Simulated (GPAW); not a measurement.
## SrGaSnH (P3m1): changed settings of a GW run in GPAW

Aim: change inputs of a GW run on SrGaSnH (P3m1) and see what moves.

Main program and level: GPAW 26.7.0; LDA and many-body steps on it, plane waves.

### Step 1. The starting structure

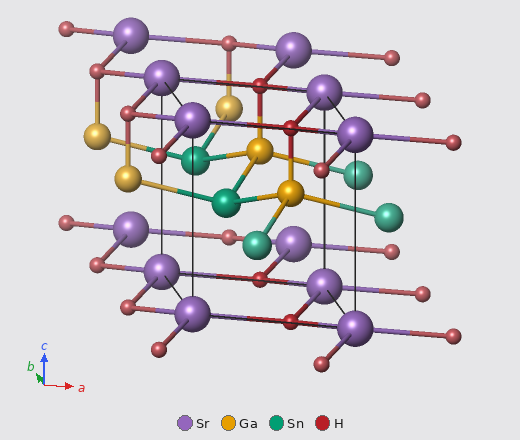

The starting structure, seen slightly off an axis (strontium purple, gallium orange, tin teal, hydrogen red). 1×2×1 cells are drawn. Some periodic images of atoms are drawn too.

As a file:

```
Sr Ga Sn H
1.0
     4.48290    0.00000    0.00000
    -2.24145    3.88231    0.00000
     0.00000    0.00000    5.19120
Sr Ga Sn H
1 1 1 1
Direct
  0.00000 0.00000 0.00000
  0.66667 0.33333 0.60060
  0.33333 0.66667 0.45210
  0.66667 0.33333 0.93660
```

The cell and positions come from the Crystallography Open Database and are kept as given unless a step says otherwise.

### Step 2. Base

This step: GPAW 26.7.0; G0W0 on LDA, plane waves, PAW.

G0W0 replaces the xc potential by the self-energy, built once from these orbitals. Only a window of levels is corrected, while the sums run over the empty bands that the input names.

Contents of run.py:

```python
import json
import numpy as np
from gpaw.mpi import world
from gpaw.response.g0w0 import G0W0

gw = G0W0('full.gpw',
    filename='gw',
    kpts=[0, 1],
    bands=(12, 16),
    ecut=39,
    nbands=49,
    integrate_gamma='WS',
    ppa=True)
gw.calculate()
res = {mode: {k: v for k, v in r.items() if k != 'sigma_eskwn'}
       for mode, r in gw.all_results.items()}

if world.rank == 0:
    with open('result.json', 'w') as f:
        json.dump(res, f, default=lambda x: x.tolist())
```

Command:

```sh
> mpirun -n 4 gpaw python run.py
```

Numbers of over 12 decimals in the logs are rounded to 6 here.

What it wrote:

```text
Using integrator: PointIntegrator
FrequencyGridDescriptor(from 0.000+0.000j to 0.000+27.211j eV, 2 points)
Nonperiodic BCs:  [False False False]
Using integrator: PointIntegrator
FrequencyGridDescriptor(from 0.000+0.000j to 0.000+27.211j eV, 2 points)
Nonperiodic BCs:  [False False False]
  ___  _ _ _
 |   || | | |
 | | || | | |
 |__ ||_____|
 |___|

BZ k-points: Symmetries present (total): 6

  [... matrices ...]
18 k-points: 3 x 3 x 2 Monkhorst-Pack grid + [0.000000,0.000000,1/4]
6 k-points in the irreducible part of the Brillouin zone
       k-points in crystal coordinates                weights
   0:     0.00000000    0.00000000    0.00000000          1/18
   1:     0.00000000    0.00000000    0.50000000          1/18
   2:     0.33333333    0.00000000    0.00000000          6/18
   3:     0.33333333    0.00000000    0.50000000          6/18
   4:     0.33333333    0.33333333    0.00000000          2/18
   5:     0.33333333    0.33333333    0.50000000          2/18

Distributing spins, k-points and bands (1 x 2 x 4) over 4 processes
Number of blocks: 1

Quasi particle states:
k-points (IBZ indices): [0, 1]
Band range: (12, 16)
  [... matrices ...]
Computational parameters:
Plane wave cut-off: 39 eV
Number of bands: 49
Coulomb cutoff: None
Broadening: 0.1 eV

fxc modes: GW
Kernel: RPA
Using Godby-Needs plasmon-pole approximation:
  Fitting energy: i*E0, E0 = 1.000 Hartree
Summing all q:

Calculating screened Coulomb potential
No Coulomb truncation
FrequencyGridDescriptor(from 0.000+0.000j to 0.000+27.211j eV, 2 points)
Removing empty qpoint cache files...

Calculating chi0 body with:
    Ground state adapter containing:
    Number of spins: 1
    Number of kpoints: 18
    Number of irreducible kpoints: 6
    Number of completely occupied states: 14
    Number of partially occupied states: 14
    Occupied states memory: 4.671936 M / cpu

    Linear response parametrization:
    q_c: [0.0, 0.0, 0.0]
    Number of frequency points: 2
    Planewave cutoff: 39.0
    Number of bands: 49
    Number of planewaves: 53
    Broadening (eta): 1e-06
    comm.size: 4
    kncomm.size: 4
    blockcomm.size: 1

    Memory estimate of potentially large arrays:
        chi0_wGG: 0.085724 M / cpu
Integrating chi0 body.

Symmetries of q_c:
    Direct symmetries (Uq -> q): 6
    Indirect symmetries (TUq -> q): 6
In total 12 allowed symmetries.

  [... matrices ...]
6 groups of equivalent kpoints. 66.666667% reduction.

Integral kind: response function
Integrating chi0 head and wings.

Symmetries of q_c:
    Direct symmetries (Uq -> q): 6
    Indirect symmetries (TUq -> q): 6
In total 12 allowed symmetries.

  [... matrices ...]
6 groups of equivalent kpoints. 66.666667% reduction.

Integral kind: response function wings

Calculating chi0 body with:
    Ground state adapter containing:
    Number of spins: 1
    Number of kpoints: 18
    Number of irreducible kpoints: 6
    Number of completely occupied states: 14
    Number of partially occupied states: 14
    Occupied states memory: 4.671936 M / cpu

[... the further q-points ...]

Results:
f:      Occupation numbers
eps:     KS-eigenvalues [eV]
vxc:     KS vxc [eV]
exx:     Exact exchange [eV]
sigma:   Self-energies [eV]
dsigma:  Self-energy derivatives
Z:       Renormalization factors
qp:      QP-energies [eV]

k-point 0 (0): (0.000, 0.000, 0.000)                GW
band       f     eps     vxc     exx   sigma  dsigma       Z      qp
                                                                   GW
  12   1.000   4.779 -12.277 -12.995   1.324  -0.262   0.792   5.259
  13   1.000   4.779 -12.277 -12.995   1.324  -0.262   0.792   5.259
  14   0.000   6.016 -12.765  -8.456  -3.081  -0.265   0.791   6.987
  15   0.000   8.289 -12.157  -7.642  -3.465  -0.267   0.789   9.118

k-point 1 (1): (0.000, 0.000, 0.500)                GW
band       f     eps     vxc     exx   sigma  dsigma       Z      qp
                                                                   GW
  12   1.000   5.376 -12.985 -13.751   1.419  -0.257   0.795   5.895
  13   1.000   5.376 -12.985 -13.751   1.419  -0.257   0.795   5.895
  14   0.000   5.662 -14.704 -10.004  -3.004  -0.261   0.793   7.006
  15   0.000   6.742 -11.730  -7.365  -3.237  -0.255   0.797   7.641
```

Run time: 7.6 s. Hardware: 4 MPI ranks of Intel Xeon 6975P-C (Granite Rapids), shared host; peak memory 1.2 GiB; 29 s of CPU time.

Numbers from this step:

```
G0W0 gap on the points computed              : 1.092 eV
least direct G0W0 gap on the computed points : 1.111 eV
Z at the valence top                         : 0.7953
Z at the conduction bottom                   : 0.7906
starting gap on the mesh                     : 0.2856 eV
k of the valence top                         : 0, 0, 0.5
k of the conduction bottom                   : 0, 0, 0
```

The gap on the mesh goes from 0.29 eV to 1.09 eV, a correction of +0.81 eV.

### Step 3. Fewer bands

Edit run.py of step 2 so:

```diff
@@ -9,4 +9,4 @@
     bands=(12, 16),
-    ecut=39,
-    nbands=49,
+    ecut=52,
+    nbands=24,
     integrate_gamma='WS',
```

Command:

```sh
> mpirun -n 4 gpaw python run.py
```

What it wrote:

```text
Using integrator: PointIntegrator
FrequencyGridDescriptor(from 0.000+0.000j to 0.000+27.211j eV, 2 points)
Nonperiodic BCs:  [False False False]
Using integrator: PointIntegrator
FrequencyGridDescriptor(from 0.000+0.000j to 0.000+27.211j eV, 2 points)
Nonperiodic BCs:  [False False False]
  ___  _ _ _
 |   || | | |
 | | || | | |
 |__ ||_____|
 |___|

BZ k-points: Symmetries present (total): 6

  [... matrices ...]
18 k-points: 3 x 3 x 2 Monkhorst-Pack grid + [0.000000,0.000000,1/4]
6 k-points in the irreducible part of the Brillouin zone
       k-points in crystal coordinates                weights
   0:     0.00000000    0.00000000    0.00000000          1/18
   1:     0.00000000    0.00000000    0.50000000          1/18
   2:     0.33333333    0.00000000    0.00000000          6/18
   3:     0.33333333    0.00000000    0.50000000          6/18
   4:     0.33333333    0.33333333    0.00000000          2/18
   5:     0.33333333    0.33333333    0.50000000          2/18

Distributing spins, k-points and bands (1 x 2 x 4) over 4 processes
Number of blocks: 1

Quasi particle states:
k-points (IBZ indices): [0, 1]
Band range: (12, 16)
  [... matrices ...]
Computational parameters:
Plane wave cut-off: 52 eV
Number of bands: 24
Coulomb cutoff: None
Broadening: 0.1 eV

fxc modes: GW
Kernel: RPA
Using Godby-Needs plasmon-pole approximation:
  Fitting energy: i*E0, E0 = 1.000 Hartree
Summing all q:

Calculating screened Coulomb potential
No Coulomb truncation
FrequencyGridDescriptor(from 0.000+0.000j to 0.000+27.211j eV, 2 points)
Removing empty qpoint cache files...

Calculating chi0 body with:
    Ground state adapter containing:
    Number of spins: 1
    Number of kpoints: 18
    Number of irreducible kpoints: 6
    Number of completely occupied states: 14
[...]
q_c: [0.0, 0.0, 0.0]
    Number of frequency points: 2
    Planewave cutoff: 52.0
    Number of bands: 24
    Number of planewaves: 73
    Broadening (eta): 1e-06
    comm.size: 4
    kncomm.size: 4
    blockcomm.size: 1

    Memory estimate of potentially large arrays:
        chi0_wGG: 0.162628 M / cpu
Integrating chi0 body.

Symmetries of q_c:
    Direct symmetries (Uq -> q): 6
    Indirect symmetries (TUq -> q): 6
In total 12 allowed symmetries.

  [... matrices ...]
6 groups of equivalent kpoints. 66.666667% reduction.

Integral kind: response function
Integrating chi0 head and wings.

Symmetries of q_c:
    Direct symmetries (Uq -> q): 6
    Indirect symmetries (TUq -> q): 6
In total 12 allowed symmetries.

  [... matrices ...]
6 groups of equivalent kpoints. 66.666667% reduction.

Integral kind: response function wings

Calculating chi0 body with:
    Ground state adapter containing:
    Number of spins: 1
    Number of kpoints: 18
    Number of irreducible kpoints: 6
    Number of completely occupied states: 14
    Number of partially occupied states: 14
    Occupied states memory: 4.671936 M / cpu

[... the further q-points ...]

Results:
f:      Occupation numbers
eps:     KS-eigenvalues [eV]
vxc:     KS vxc [eV]
exx:     Exact exchange [eV]
sigma:   Self-energies [eV]
dsigma:  Self-energy derivatives
Z:       Renormalization factors
qp:      QP-energies [eV]

k-point 0 (0): (0.000, 0.000, 0.000)                GW
band       f     eps     vxc     exx   sigma  dsigma       Z      qp
                                                                   GW
  12   1.000   4.779 -12.277 -12.995   2.055  -0.247   0.802   5.851
  13   1.000   4.779 -12.277 -12.995   2.055  -0.248   0.802   5.850
  14   0.000   6.016 -12.765  -8.456  -2.188  -0.246   0.803   7.719
[...]
k-point 1 (1): (0.000, 0.000, 0.500)                GW
band       f     eps     vxc     exx   sigma  dsigma       Z      qp
                                                                   GW
[...]
14   0.000   5.662 -14.704 -10.004  -2.207  -0.246   0.802   7.662
  15   0.000   6.742 -11.730  -7.365  -2.316  -0.238   0.808   8.397
```

Run time: 5.7 s. Hardware: 4 MPI ranks; peak memory 1.3 GiB; 22 s of CPU time.

This step gave:

- G0W0 gap on the points computed: 1.123 eV
- least direct G0W0 gap on the computed points: 1.123 eV
- Z at the valence top: 0.8086
- Z at the conduction bottom: 0.8024
- starting gap on the mesh: 0.2856 eV
- k of the valence top: 0, 0, 0.5
- k of the conduction bottom: 0, 0, 0.5

### Step 4. Bands and relbands together

Edit run.py of step 3 so:

```diff
@@ -10,5 +10,6 @@
     ecut=52,
-    nbands=24,
+    nbands=76,
     integrate_gamma='WS',
-    ppa=True)
+    ppa=True,
+    relbands=(-1, 1))
 gw.calculate()
```

Command:

```sh
> mpirun -n 4 gpaw python run.py
```

What it wrote:

```text
Using integrator: PointIntegrator
FrequencyGridDescriptor(from 0.000+0.000j to 0.000+27.211j eV, 2 points)
Nonperiodic BCs:  [False False False]
Using integrator: PointIntegrator
FrequencyGridDescriptor(from 0.000+0.000j to 0.000+27.211j eV, 2 points)
Nonperiodic BCs:  [False False False]

--- the script ended with ---
ValueError: Use bands or relbands!
```

Run time: 12 s. Hardware: 4 MPI ranks; peak memory 0.62 GiB.

The run stopped with an error after 12 s.

The program's words: ValueError: Use bands or relbands!

The fault put into this input: bands and relbands together.

### Step 5. The runs together

Times are wall times on 4 MPI ranks of Intel Xeon 6975P-C (Granite Rapids), shared host, good to a factor of about two.

| run | mesh | bands | screening cutoff (eV) | DFT gap (eV) | gap on the mesh (eV) | direct (eV) | time |
| --- | --- | --- | --- | --- | --- | --- | --- |
| base | 3×3×2 | 49 | 39 | 0.286 | 1.092 | 1.111 | 7.6 s |
| fewer bands | 3×3×2 | 24 | 52 | 0.286 | 1.123 | 1.123 | 5.7 s |

### Step 6. Outcome

| Quantity | Value |
| --- | --- |
| base | 1.092 eV |
| fewer bands | 1.123 eV |
| known limits | not at the basis limit; no spin-orbit coupling; coarse k mesh |

What this shows: Fewer bands: +0.032 eV against base (keys changed: ecut_chi and nbands; the shift is their joint effect). Bands and cutoff are finite, so the gap is not at the basis limit. The miss can reach some tenths of an eV and take either sign; the mesh is an error of its own. These stock PAW sets were not made for GW; the filled d or f shell of Ga lies in the frozen core, which bears on start and correction. In the G0W0 runs levels were corrected at 2 k points alone, so a gap called «on the mesh» is the least over those, and an edge elsewhere would be missed. The 3×3×2 mesh is coarse for this cell, which bears on the long-range parts of exchange and screening. The many-body steps are scalar-relativistic: spin-orbit coupling is not in them.

[Paths, hosts, dates, memory and timing lines, banners, echoed tables and standing remarks are left out of the program output.]

[Logs are printed without paths, hosts, clocks, repeated set-up lines and the standing remarks that a program may print on its own settings, such as how far it seeks lower states.]

[Runs of the session that timed out or met a known fault of the program may be left out.]

[Hosts, paths, dates, database ids (printed as entryN), source tags and the programs' standing remarks are cut or masked in the printed files.]
